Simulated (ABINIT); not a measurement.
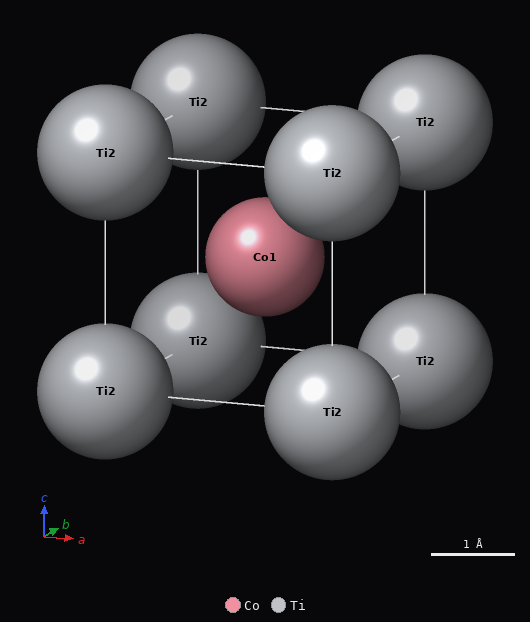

The structure (spheres-only view of the cell of the calculation, seen at an oblique angle; atoms are numbered from 1 in the order of the input). An atom can appear more than once, as a periodic image.

# TiCo: hubbard response calculation (part 1 of 3)

TiCo (2 atoms in the cell), computed with Kohn-Sham DFT of a periodic cell, PBEsol, DFT+U, unnamed-code PAW PBE default generated set, frozen core, spin-polarised (ABINIT 10.8.3).

The structure derives from a Materials Project entry.

### Input file
```
ndtset 3

pp_dirpath "./"
pseudos "Co.GGA_PBE-dft.xml, Ti.GGA_PBE-dft.xml"

structure "poscar:POSCAR"
natom 2

ecut 380.959407 eV
pawecutdg 28.0
pawxcdev 0
pawovlp 30

kptopt 2
ngkpt 4 4 4
nshiftk 1
shiftk 0.0 0.0 0.0

ixc -116133

nband 20
occopt 3
tsmear 0.00734986

nsppol 2
spinat
     0.0000000000     0.0000000000     2.0000000000
     0.0000000000     0.0000000000     1.0000000000
nsym 1

usepawu 1
lpawu 2 -1
upawu 2.0 0.0 eV
jpawu 0.0 0.0 eV
dmatpuopt 3

nstep 120
tolvrs 1.0e-9

prteig 0
prtebands 0
prtden 0
prtwf 0

irdwfk 1
macro_uj 1
pawujat 1
pawujv1 -0.1 eV
pawujv2 0.05 eV
pawujv3 0.1 eV
```

### File POSCAR
```
TiCo
1.0
    2.9861109900      0.0000000000      0.0000000000
    0.0000000000      2.9861109900      0.0000000000
    0.0000000000      0.0000000000      2.9861109900
Co Ti
1 1
Direct
    0.5000000000      0.5000000000      0.5000000000  Co
    0.0000000000      0.0000000000      0.0000000000  Ti
```

### File gs.abi
```
pp_dirpath "./"
pseudos "Co.GGA_PBE-dft.xml, Ti.GGA_PBE-dft.xml"

structure "poscar:POSCAR"
natom 2

ecut 380.959407 eV
pawecutdg 28.0
pawxcdev 0
pawovlp 30

kptopt 2
ngkpt 4 4 4
nshiftk 1
shiftk 0.0 0.0 0.0

ixc -116133

nband 20
occopt 3
tsmear 0.00734986

nsppol 2
spinat
     0.0000000000     0.0000000000     2.0000000000
     0.0000000000     0.0000000000     1.0000000000
nsym 1

usepawu 1
lpawu 2 -1
upawu 2.0 0.0 eV
jpawu 0.0 0.0 eV
dmatpuopt 3

nstep 120
tolvrs 1.0e-9

prteig 0
prtebands 0
prtden 0
```

Machine: 1 thread of Arm Neoverse V2, 24 GiB of memory available, shared host.

Run as:
```bash
abinit gs.abi > log 2>&1
ln -s gso_WFK runi_DS1_WFK
ln -s gso_WFK runi_DS2_WFK
ln -s gso_WFK runi_DS3_WFK
abinit run.abi > log 2>&1
lruj runo_DS1_LRUJ.nc runo_DS2_LRUJ.nc runo_DS3_LRUJ.nc > lruj.log 2>&1
```

### Log
```
.Version 10.8.3 of ABINIT
 DATASET    1 : space group P1 (#  1); Bravais aP (primitive triclinic)
================================================================================
 Values of the parameters that define the memory need for DATASET  1.
     intxc =       0    ionmov =       0      iscf =      17    lmnmax =      31
     lnmax =       9     mgfft =      20  mpssoang =       4    mqgrid =    3001
     natom =       2  nloc_mem =       2    nspden =       2   nspinor =       1
    nsppol =       2      nsym =       1    n1xccc =       1    ntypat =       2
    occopt =       3   xclevel =       2
       mpw =         456          nfft =        8000          nkpt =          36
 PAW method is used; the additional fine FFT grid is defined by:
   mgfftf=        30    nfftf =     27000
================================================================================
================================================================================

 DATASET    2 : space group P1 (#  1); Bravais aP (primitive triclinic)
================================================================================
 Values of the parameters that define the memory need for DATASET  2.
     intxc =       0    ionmov =       0      iscf =      17    lmnmax =      31
     lnmax =       9     mgfft =      20  mpssoang =       4    mqgrid =    3001
     natom =       2  nloc_mem =       2    nspden =       2   nspinor =       1
    nsppol =       2      nsym =       1    n1xccc =       1    ntypat =       2
    occopt =       3   xclevel =       2
       mpw =         456          nfft =        8000          nkpt =          36
 PAW method is used; the additional fine FFT grid is defined by:
   mgfftf=        30    nfftf =     27000
================================================================================
================================================================================

 DATASET    3 : space group P1 (#  1); Bravais aP (primitive triclinic)
================================================================================
 Values of the parameters that define the memory need for DATASET  3.
     intxc =       0    ionmov =       0      iscf =      17    lmnmax =      31
     lnmax =       9     mgfft =      20  mpssoang =       4    mqgrid =    3001
     natom =       2  nloc_mem =       2    nspden =       2   nspinor =       1
    nsppol =       2      nsym =       1    n1xccc =       1    ntypat =       2
    occopt =       3   xclevel =       2
       mpw =         456          nfft =        8000          nkpt =          36
 PAW method is used; the additional fine FFT grid is defined by:
   mgfftf=        30    nfftf =     27000
================================================================================
================================================================================

--------------------------------------------------------------------------------
------------- Echo of variables that govern the present computation ------------
--------------------------------------------------------------------------------
 -outvars: echo values of preprocessed input variables --------
            acell      1.0000000000E+00  1.0000000000E+00  1.0000000000E+00 Bohr
              amu      5.89332000E+01  4.78800000E+01
         atvshift1      -0.00367   -0.00367   -0.00367   -0.00367   -0.00367
                        -0.00367   -0.00367   -0.00367   -0.00367   -0.00367
                         0.00000    0.00000    0.00000    0.00000    0.00000
                         0.00000    0.00000    0.00000    0.00000    0.00000
         atvshift2       0.00184    0.00184    0.00184    0.00184    0.00184
                         0.00184    0.00184    0.00184    0.00184    0.00184
                         0.00000    0.00000    0.00000    0.00000    0.00000
                         0.00000    0.00000    0.00000    0.00000    0.00000
         atvshift3       0.00367    0.00367    0.00367    0.00367    0.00367
                         0.00367    0.00367    0.00367    0.00367    0.00367
                         0.00000    0.00000    0.00000    0.00000    0.00000
                         0.00000    0.00000    0.00000    0.00000    0.00000
           diemix      4.50000000E-01
        dmatpuopt           3
             ecut      1.40000000E+01 Hartree
           irdwfk           1
              ixc     -116133
           jdtset        1    2    3
           kptopt           2
         kptrlatt        4    0    0      0    4    0      0    0    4
          kptrlen      2.25717278E+01
            lpawu           2      -1
         macro_uj        1
            natom           2
            nband          20
        natvshift        5
           ndtset           3
            ngfft          20      20      20
          ngfftdg          30      30      30
             nkpt          36
           nspden           2
           nsppol           2
            nstep         120
             nsym           1
           ntypat           2
           occopt           3
        pawecutdg      2.80000000E+01 Hartree
          pawovlp      3.0000000000E+01
           pawujv1    -3.6749322176E-03 Hartree
           pawujv2     1.8374661088E-03 Hartree
           pawujv3     3.6749322176E-03 Hartree
         pawxcdev           0
           prtden           0
        prtebands           0
           prteig           0
            prtwf           0
            rprim      5.6429319527E+00  0.0000000000E+00  0.0000000000E+00
                       0.0000000000E+00  5.6429319527E+00  0.0000000000E+00
                       0.0000000000E+00  0.0000000000E+00  5.6429319527E+00
          spgroup           1
           spinat      0.0000000000E+00  0.0000000000E+00  2.0000000000E+00
                       0.0000000000E+00  0.0000000000E+00  1.0000000000E+00
           tolvrs      1.00000000E-09
           tsmear      7.34986000E-03 Hartree
            typat      1  2
            upawu      7.34986444E-02  0.00000000E+00 Hartree
          usepawu           1
           useylm           1
           xangst      1.4930554950E+00  1.4930554950E+00  1.4930554950E+00
                       0.0000000000E+00  0.0000000000E+00  0.0000000000E+00
            xcart      2.8214659763E+00  2.8214659763E+00  2.8214659763E+00
                       0.0000000000E+00  0.0000000000E+00  0.0000000000E+00
             xred      5.0000000000E-01  5.0000000000E-01  5.0000000000E-01
                       0.0000000000E+00  0.0000000000E+00  0.0000000000E+00
            znucl       27.00000   22.00000

================================================================================

 chkinp: Checking input parameters for consistency, jdtset=   1.

 chkinp: Checking input parameters for consistency, jdtset=   2.

 chkinp: Checking input parameters for consistency, jdtset=   3.

================================================================================
== DATASET  1 ==================================================================

--- !DatasetInfo
iteration_state: {dtset: 1, }
dimensions: {natom: 2, nkpt: 36, mband: 20, nsppol: 2, nspinor: 1, nspden: 2, mpw: 456, }
cutoff_energies: {ecut:  14.0, pawecutdg:  28.0, }
electrons: {nelect:   2.90000000E+01, charge:   0.00000000E+00, occopt:   3.00000000E+00, tsmear:   7.34986000E-03, }
meta: {optdriver: 0, ionmov: 0, optcell: 0, iscf: 17, paral_kgb: 0, }
...

 Real(R)+Recip(G) space primitive vectors, cartesian coordinates (Bohr,Bohr^-1):
 R(1)=  5.6429320  0.0000000  0.0000000  G(1)=  0.1772128  0.0000000  0.0000000
 R(2)=  0.0000000  5.6429320  0.0000000  G(2)=  0.0000000  0.1772128  0.0000000
 R(3)=  0.0000000  0.0000000  5.6429320  G(3)=  0.0000000  0.0000000  0.1772128
 Unit cell volume ucvol=  1.7968608E+02 bohr^3
 Angles (23,13,12)=  9.00000000E+01  9.00000000E+01  9.00000000E+01 degrees

 Coarse grid specifications (used for wave-functions):

 getcut: wavevector=  0.0000  0.0000  0.0000  ngfft=  20  20  20
         ecut(hartree)=     14.000   => boxcut(ratio)=   2.10424

 Fine grid specifications (used for densities):

 getcut: wavevector=  0.0000  0.0000  0.0000  ngfft=  30  30  30
         ecut(hartree)=     28.000   => boxcut(ratio)=   2.23189

 getcut : COMMENT -
  Note that boxcut > 2.2 ; recall that boxcut=Gcut(box)/Gcut(sphere) = 2
  is sufficient for exact treatment of convolution.
  Such a large boxcut is a waste : you could raise ecut
  e.g. ecut=   34.869253 Hartrees makes boxcut=2

--- Pseudopotential description ------------------------------------------------
- pspini: atom type   1  psp file is ./Co.GGA_PBE-dft.xml
 Pseudopotential format is: paw10
 basis_size (lnmax)=  9 (lmn_size= 31), orbitals=   0   0   0   1   1   2   2   2   3
 Spheres core radius: rc_sph= 2.62860904
 Shapefunction is NUMERIC type: directly read from atomic data file
 Radius for shape functions =  2.62860904
 Compensation charge density is not taken into account in XC energy/potential

- pspini: atom type   2  psp file is ./Ti.GGA_PBE-dft.xml
 Pseudopotential format is: paw10
 basis_size (lnmax)=  9 (lmn_size= 31), orbitals=   0   0   0   1   1   2   2   2   3
 Spheres core radius: rc_sph= 2.63805767
 Shapefunction is NUMERIC type: directly read from atomic data file
 Radius for shape functions =  2.63805767
 Compensation charge density is not taken into account in XC energy/potential

   1.43216553E+03                                ecore*ucvol(ha*bohr**3)
--------------------------------------------------------------------------------

-inwffil : will read wavefunctions from disk file runi_DS1_WFK

 ******************************************
 DFT+U Method used: FLL
 ******************************************

================================================================================

--- !BeginCycle
iteration_state: {dtset: 1, }
solver: {iscf: 17, nstep: 120, nline: 4, wfoptalg: 10, }
tolerances: {tolvrs: 1.00E-09, }
...

     iter   Etot(hartree)      deltaE(h)  residm     nres2   difmagsph maxmagsph
 ETOT  1  -204.90878135247    -2.049E+02 3.987E-08 8.110E-02 1.286E+00 1.286E+00
 ETOT  2  -204.90926035297    -4.790E-04 4.707E-07 6.628E-01 4.446E-02 1.331E+00
 ETOT  3  -204.90869441526     5.659E-04 2.685E-04 3.290E-04 3.272E-02 1.298E+00
 ETOT  4  -204.90870392277    -9.508E-06 4.497E-07 1.714E-03 3.575E-04 1.298E+00
 ETOT  5  -204.90870340206     5.207E-07 9.713E-09 1.102E-03 5.430E-04 1.297E+00
 ETOT  6  -204.90870259175     8.103E-07 1.103E-07 4.755E-05 1.790E-03 1.295E+00
 ETOT  7  -204.90870280944    -2.177E-07 6.580E-08 2.619E-04 1.970E-03 1.293E+00
 ETOT  8  -204.90870266636     1.431E-07 1.587E-08 2.272E-05 4.648E-04 1.294E+00
 ETOT  9  -204.90870265873     7.630E-09 2.961E-09 1.305E-06 1.783E-04 1.294E+00
 ETOT 10  -204.90870265946    -7.338E-10 1.306E-10 1.703E-07 1.242E-04 1.294E+00
 ETOT 11  -204.90870265874     7.217E-10 1.148E-10 2.351E-08 3.490E-05 1.294E+00
 ETOT 12  -204.90870265875    -1.356E-11 2.345E-12 1.562E-08 8.592E-06 1.294E+00
 ETOT 13  -204.90870265878    -3.342E-11 2.994E-12 9.680E-09 4.538E-06 1.294E+00
 ETOT 14  -204.90870265878     1.165E-12 1.275E-12 5.840E-10 2.575E-06 1.294E+00

 At SCF step   14       nres2   =  5.84E-10 < tolvrs=  1.00E-09 =>converged.

 Cartesian components of stress tensor (hartree/bohr^3)
  sigma(1 1)=  2.29864406E-04  sigma(3 2)=  1.14813102E-10
  sigma(2 2)=  2.29864389E-04  sigma(3 1)= -3.59031863E-11
  sigma(3 3)=  2.29864161E-04  sigma(2 1)=  2.38766983E-11

--- !ResultsGS
iteration_state: {dtset: 1, }
comment   : Summary of ground state results
lattice_vectors:
- [  5.6429320,   0.0000000,   0.0000000, ]
- [  0.0000000,   5.6429320,   0.0000000, ]
- [  0.0000000,   0.0000000,   5.6429320, ]
lattice_lengths: [   5.64293,    5.64293,    5.64293, ]
lattice_angles: [ 90.000,  90.000,  90.000, ] # degrees, (23, 13, 12)
lattice_volume:   1.7968608E+02
convergence: {deltae:  1.165E-12, res2:  5.840E-10, residm:  1.275E-12, diffor: null, }
etotal    :  -2.04908703E+02
entropy   :   0.00000000E+00
fermie    :   3.29110179E-01
cartesian_stress_tensor: # hartree/bohr^3
- [  2.29864406E-04,   2.38766983E-11,  -3.59031863E-11, ]
- [  2.38766983E-11,   2.29864389E-04,   1.14813102E-10, ]
- [ -3.59031863E-11,   1.14813102E-10,   2.29864161E-04, ]
pressure_GPa:  -6.7628E+00
xred      :
- [  5.0000E-01,   5.0000E-01,   5.0000E-01, Co]
- [  0.0000E+00,   0.0000E+00,   0.0000E+00, Ti]
cartesian_forces: # hartree/bohr
- [  5.44448454E-08,  -1.02731434E-07,  -7.20794068E-08, ]
- [ -5.44448454E-08,   1.02731434E-07,   7.20794068E-08, ]
force_length_stats: {min:   1.36797038E-07, max:   1.36797038E-07, mean:   1.36797038E-07, }
...

 Integrated electronic and magnetization densities in atomic spheres:
 ------------------------------------------------------------------------------------------------------------
 Radius=ratsph(iatom), smearing ratsm=  0.0000. Diff(up-dn)=approximate z local magnetic moment.
    Atom    Radius    up_density   dn_density  Total(up+dn)  Diff(up-dn)
    1 Co   2.62861     9.184989     7.891002     17.075991     1.293987
    2 Ti   2.63806     5.435297     5.656424     11.091720    -0.221127
 ------------------------------------------------------------------------------------------------------------
  Sum:                14.620286    13.547426     28.167712     1.072860
 Total magnetization (from the atomic spheres):                1.072860
 Total magnetization (exact up - dn):                          1.012470

 ---------- DFT+U DATA ---------------------------------------------------

 ====== For Atom     1, occupations for correlated orbitals. lpawu =   2

 Atom   1. Occ. for lpawu and for spin  1 =   4.39666
 Atom   1. Occ. for lpawu and for spin  2 =   3.06417
 => On atom   1,  local Mag. for lpawu is       -1.332497

 == Occupation matrix for correlated orbitals:
```
